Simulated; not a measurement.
# Single-point calculation, with input and output: InGa3N4

- system: InGa3N4 (P3m1, 8 atoms in the cell)
- method: DFT r2SCAN, scalar-relativistic, plane waves, PAW, no spin polarisation

The structure derives from a Materials Project entry. Figures and captions count atoms from 1; the log counts them from 0 in places.

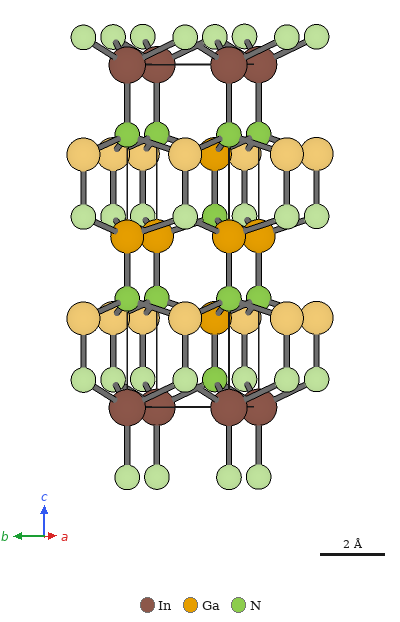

Fig. 1: The structure (ball-and-stick view of the cell of the calculation, seen at an oblique angle; neighbours outside the cell are drawn fainter). An atom can appear more than once, as a periodic image. Near neighbours in the periodic cell (some may lie outside the picture): In has 4 N at 2.10 to 2.20 Å; Ga has 4 N at 1.94 to 2.01 Å; N has 1 Ga at 1.94 Å and 3 In at 2.10 Å; N has 4 Ga at 1.97 to 2.01 Å; N has 3 Ga at 2.01 Å and 1 In at 2.20 Å.

## Input file
```yaml
crystal:
  lattice:
    - [3.3056061984, 0.0, 0.0]
    - [-1.6528030992, 2.8627389427, 0.0]
    - [0.0, 0.0, 10.825164]
  atoms:
    - { symbol: In, position: [0.0, 0.0, 0.998534] }
    - { symbol: Ga, position: [0.66666667, 0.33333333, 0.259491] }
    - { symbol: Ga, position: [0.66666667, 0.33333333, 0.738009] }
    - { symbol: Ga, position: [0.0, 0.0, 0.498224] }
    - { symbol: "N", position: [0.66666667, 0.33333333, 0.079963] }
    - { symbol: "N", position: [0.66666667, 0.33333333, 0.555965] }
    - { symbol: "N", position: [0.0, 0.0, 0.316436] }
    - { symbol: "N", position: [0.0, 0.0, 0.795179] }
basis:
  ecutwfc: 500
kpoints:
  mp_grid: { grid: [6, 6, 2] }
hamiltonian:
  xc: r2scan
scf:
  occupations: { method: gaussian, width: 0.1 }
output:
  forces: true
  stress: true
  eigenvalues: true
```

Run on 2 threads of Intel Xeon (Granite Rapids), 32 GiB of memory available, shared host.

Command:
```bash
dft run input.yaml --threads 2 --pin off --max-ram 5120MiB --backend cpu --events-out ev --progress --plain --runs-dir out
```

## Output
```
Engine: dft, x86_64-unknown-linux-gnu
Pseudopotentials: kind: paw
Pseudopotential: In, paw, valence charge 13, recommended cutoff 500 eV (meta_gga), In.paw
Pseudopotential: Ga, paw, valence charge 13, recommended cutoff 500 eV (meta_gga), Ga.paw
Pseudopotential: N, paw, valence charge 5, recommended cutoff 500 eV (meta_gga), N.paw
Functional definition: r2SCAN
  parameter k0 = 0.174
  parameter k1 = 0.065
  parameter a1 = 4.9479
  exchange = r2scan_x(k0 = k0, k1 = k1, a1 = a1)
  correlation = r2scan_c
Crystal: 8 atoms, lattice volume = 102.439 Å³
Basis set: ecut = 500 eV, 2571 PW (Γ), exchange–correlation on 100×100×320 points (64 copies of the dense FFT grid, shifted against one another)
Bands: 44, of which v1, the nominal top of the filled ones, is band 36 counted from 1 (35 counted from 0)
Symmetry: 6 space group operations
Space group: P3m1 (ITA 156), of the structure as read, at distance tolerance 4.7e-5 Å
k-points: 14 of 72 (time reversal used)
Non-local potential: In, projectors of the file, l = 0: 2, l = 1: 2, l = 2: 2, l = 3: 2
Non-local potential: Ga, projectors of the file, l = 0: 2, l = 1: 2, l = 2: 3, l = 3: 1
Non-local potential: N, projectors of the file, l = 0: 2, l = 1: 2, l = 2: 1
PAW form: soft (Blöchl's): semilocal exchange-correlation on the pseudo side does not see the compensation charge
PAW frozen core: In, regenerated for the run's functional (the file was generated under x = pbe(κ = 0.804, μ = 0.2195149727645171), c = pbe(β = 0.06672455060314922))
PAW frozen core: Ga, regenerated for the run's functional (the file was generated under x = pbe(κ = 0.804, μ = 0.2195149727645171), c = pbe(β = 0.06672455060314922))
PAW frozen core: N, regenerated for the run's functional (the file was generated under x = pbe(κ = 0.804, μ = 0.2195149727645171), c = pbe(β = 0.06672455060314922))
PAW one-centre angular grid: In, 590 points (default); XC on 289 of its mesh's 2783 points in the sphere
PAW one-centre angular grid: Ga, 590 points (default); XC on 160 Gauss nodes
PAW one-centre angular grid: N, 302 points (default); XC on 160 Gauss nodes
Initial density: superposition of atomic densities (neutral atoms: chi_scale 0, normalization atom), corrected by the library's trained network
Initial wavefunctions: pseudopotential atomic-orbital guess
Functional: x = r2scan, c = r2scan; τ floored in thin density (d = 2e-4 eV/Å³)
SCF iter   1: F=—  HF=-18525.307738 eV  |F-HF|=—  |Δ(HF+E_count)|=         —  Δρ=1.16e-2  dr2=6.57e-2  dr2_τ=3.18e-1  ethr=1.77e-3  ⟨swp⟩=6.3  Hψ=2329  notcnv=0
preconditioner: auto → Resta (q_TF=auto, 2.573 Å⁻¹)  ε∞=4.4  [insulator: Δε(μ)=0.918 eV  Ē_g=16.831 eV  σ=0.100 eV  W_gap=1.00  n_scr=38 (ndim 8)  ℏωp=31.1 eV  f_vac=0.012  D(μ)=0.00/eV (n_scr^D=0)  ε∞_Penn≈4.4]
SCF iter   2: F=—  HF=-18525.410287 eV  |F-HF|=—  |Δ(HF+E_count)|=   1.03e-1  Δρ=5.53e-3  dr2=2.02e-2  dr2_τ=7.14e-4  ethr=9.13e-5  ⟨swp⟩=2.0  Hψ=1300  notcnv=0  defer=44
SCF iter   3: F=—  HF=-18525.409019 eV  |F-HF|=—  |Δ(HF+E_count)|=   1.27e-3  Δρ=3.23e-3  dr2=4.81e-3  dr2_τ=2.19e-4  ethr=2.81e-5  ⟨swp⟩=2.9  Hψ=1136  notcnv=0  defer=30
automatic band count: iteration 3 solves 43 bands in place of 44: the levels show a gap, and the empty bands left out lie too high to hold charge; the band table lists the bands solved (type scf.n_extra_bands for more)
SCF iter   4: F=—  HF=-18525.409077 eV  |F-HF|=—  |Δ(HF+E_count)|=   5.79e-5  Δρ=3.39e-4  dr2=9.66e-5  dr2_τ=2.72e-5  ethr=6.68e-6  ⟨swp⟩=2.0  Hψ=1076  notcnv=0  defer=30
SCF iter   5: F=—  HF=-18525.409129 eV  |F-HF|=—  |Δ(HF+E_count)|=   5.20e-5  Δρ=1.52e-4  dr2=1.72e-5  dr2_τ=2.43e-6  ethr=1.34e-7  ⟨swp⟩=2.0  Hψ=1059  notcnv=0  defer=30
SCF iter   6: F=—  HF=-18525.409138 eV  |F-HF|=—  |Δ(HF+E_count)|=   9.02e-6  Δρ=6.00e-5  dr2=3.80e-6  dr2_τ=4.84e-7  ethr=2.40e-8  ⟨swp⟩=2.0  Hψ=1061  notcnv=0  defer=30
SCF iter   7: F=—  HF=-18525.409138 eV  |F-HF|=—  |Δ(HF+E_count)|=   1.43e-7  Δρ=1.39e-5  dr2=1.80e-7  dr2_τ=2.03e-8  ethr=5.27e-9  ⟨swp⟩=2.0  Hψ=1044  notcnv=0  defer=30
SCF iter   8: F=-18525.409138 eV  HF=-18525.409138 eV  |F-HF|=1.04e-8  |Δ(HF+E_count)|=   5.59e-8  Δρ=5.59e-6  dr2=3.12e-8  dr2_τ=3.25e-9  ethr=1.39e-10  ⟨swp⟩=9.7  Hψ=2635  notcnv=0
SCF 1 converged in 8 iterations: F = -18525.409138 eV  dr2 = 3.12e-8
  greatest PAW one-centre occupation: 0.995 electrons in one spin orbital (limit 2), on the Ga atom at site 1 (counted from 0), in its partial waves of l = 2
SCF converged after 8 iterations
Free energy (F): -18525.409138 eV
Harris-Foulkes:  -18525.409138 eV  (|F-HF|=1.04e-8)
Internal energy: -18525.409138 eV  (E = F + TS)
E sigma→0 (E₀):  -18525.409138 eV
Fermi energy:    9.707572 eV
--- Per-component energies (eV) ---
  E_band       = -89.503134
  E_kinetic    = 1109.230336
  E_local      = -7344.675424  (includes V_loc(G=0)·N_el)
  E_nonlocal   = 1844.678102
  E_hartree    = 3289.777700
  E_xc         = -622.089531
  E_vxc        = -616.756109  (∫ρ·V_xc dr)
  E_paw        = -10729.667826  (= ΣΔE_a)
  E_vpaw       = -1696.972146  (= ΣTr[D̂ρ^β])
  E_aug_tail   = -0.000067  (compensation charges beyond the density's cutoff)
  E_vtau       = 35.433307  (kinetic-family band-sum trace: ∫τ·v_τ [+ j·A + Jᵃ·Aᵃ] dr)
  E_ewald      = -6071.550506
  E_core_change = -1.111922  (= ΣΔE_core)
  E_smearing   = -0.000000  (= −TS)
  E_closure    = -0.000000  (closes the sum)
  Σ components = -18525.409138   (vs F -18525.409138, Δ=0.00e0)
--- Forces (eV/Å), atoms counted from 1 ---
  atom   1  In     0.00000000     0.00000000     0.11954607
  atom   2  Ga    -0.00000000    -0.00000000    -0.07068991
  atom   3  Ga     0.00000000    -0.00000000    -0.08082934
  atom   4  Ga     0.00000000     0.00000000     0.01817361
  atom   5  N     -0.00000000     0.00000000    -0.07206477
  atom   6  N      0.00000000    -0.00000000     0.01516645
  atom   7  N      0.00000000     0.00000000     0.06194044
  atom   8  N      0.00000000     0.00000000     0.00877172
  max |Σ_I F_I| component: 1.43e-5 eV/Å
--- Stress (GPa, compression-positive) ---
       -5.580306       0.000000      -0.000000
        0.000000      -5.580306       0.000000
       -0.000000       0.000000      -5.550368
  P = ⅓ Tr σ = -5.5703 GPa (-55.703 kbar)
--- Band table (eV; the first three rows and the last of 14) ---
  k-point 0: bands = ["-7.2277", "-6.8524", "-6.7049", "-6.5301", "-5.0921", "-5.0921", "-4.9885", "-4.9834", "-4.9834", "-4.8557", "-4.8557", "-4.8521", "-4.8521", "-4.7705", "-4.7705", "-4.7195", "-4.7195", "-4.5934", "-4.5934", "-4.5712", "-4.4755", "-4.3155", "-4.3155", "-3.3250", "2.2844", "5.0279", "5.2457", "7.8044", "7.8044", "8.2410", "8.2410", "8.5436", "8.5436", "8.8339", "9.2424", "9.2424", "10.1639", "12.6684", "12.9220", "13.1100", "16.5477", "18.0593", "18.4525"]
  k-point 1: bands = ["-7.1863", "-6.9368", "-6.6762", "-6.5236", "-5.0922", "-5.0922", "-4.9835", "-4.9835", "-4.9466", "-4.8593", "-4.8593", "-4.8474", "-4.8474", "-4.8445", "-4.7713", "-4.7713", "-4.7199", "-4.7199", "-4.5932", "-4.5932", "-4.3155", "-4.3155", "-3.9082", "-3.6973", "3.1512", "3.2150", "7.2234", "7.3588", "7.8393", "7.8393", "8.1421", "8.1421", "8.6268", "8.6268", "9.2232", "9.2232", "11.2074", "11.8433", "12.9156", "13.3211", "16.6863", "18.3159", "18.7469"]
  k-point 2: bands = ["-7.0387", "-6.7515", "-6.6404", "-6.5135", "-5.0570", "-5.0501", "-4.9554", "-4.9493", "-4.9314", "-4.8827", "-4.8472", "-4.8239", "-4.8135", "-4.7629", "-4.7115", "-4.6983", "-4.6966", "-4.6413", "-4.5752", "-4.4391", "-4.3203", "-4.3186", "-4.1717", "-3.1267", "2.6385", "4.8071", "5.0912", "6.3101", "7.0645", "7.2653", "7.3487", "7.8627", "7.8750", "8.2343", "8.6613", "8.9938", "11.6656", "13.5675", "13.9125", "14.2617", "16.7012", "16.9232", "17.3311"]
  k-point 13: bands = ["-6.7164", "-6.5005", "-6.4970", "-6.3814", "-5.0268", "-4.9468", "-4.9350", "-4.9058", "-4.8685", "-4.8066", "-4.7980", "-4.7775", "-4.7161", "-4.7158", "-4.6581", "-4.6338", "-4.5528", "-4.4976", "-4.4254", "-4.3872", "-3.2535", "-3.1353", "-3.0980", "-2.1801", "3.1073", "3.2362", "3.3751", "4.1376", "4.2032", "4.5305", "5.9083", "6.3089", "6.6504", "6.9404", "6.9602", "7.0419", "14.5197", "15.3473", "15.3780", "15.5685", "16.2392", "16.4236", "17.0543"]
```

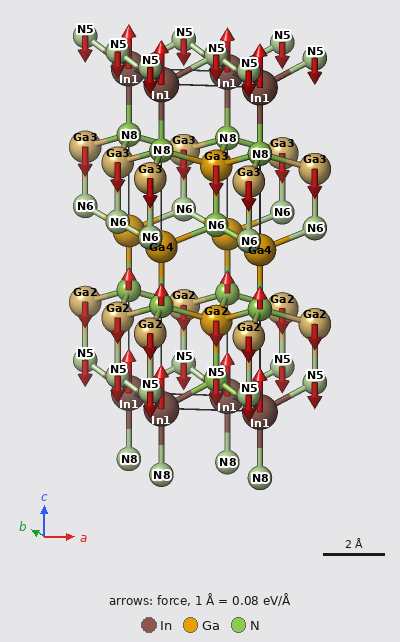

Fig. 2: Forces on the atoms as red arrows (ball-and-stick view of the cell of the calculation, seen slightly off an axis; neighbours outside the cell are drawn fainter; atoms are numbered from 1 in the order of the input). The largest act on In1 (0.12 eV/Å); Ga3 (0.08 eV/Å); N5 (0.07 eV/Å); Ga2 (0.07 eV/Å), among others. The geometry is not a stationary point of this energy.

## Summary

| quantity | value |
| --- | --- |
| outcome | converged |
| space group (tolerance 0.01 Å) | P3m1 (156) |
| electrons treated | 72 |
| free energy | −18525.4091 eV |
| Fermi energy | 9.708 eV |
| gap on the k-point mesh | 0.92 eV |
| pressure | −5.57 GPa |
| largest force (length of the vector) | 0.120 eV/Å |
| wall time | 4.2 s (CPU time 8.1 s) |
| peak memory | 0.61 GiB |

The cell is under a tension of 5.6 GPa at this level, so it is not at its equilibrium volume.
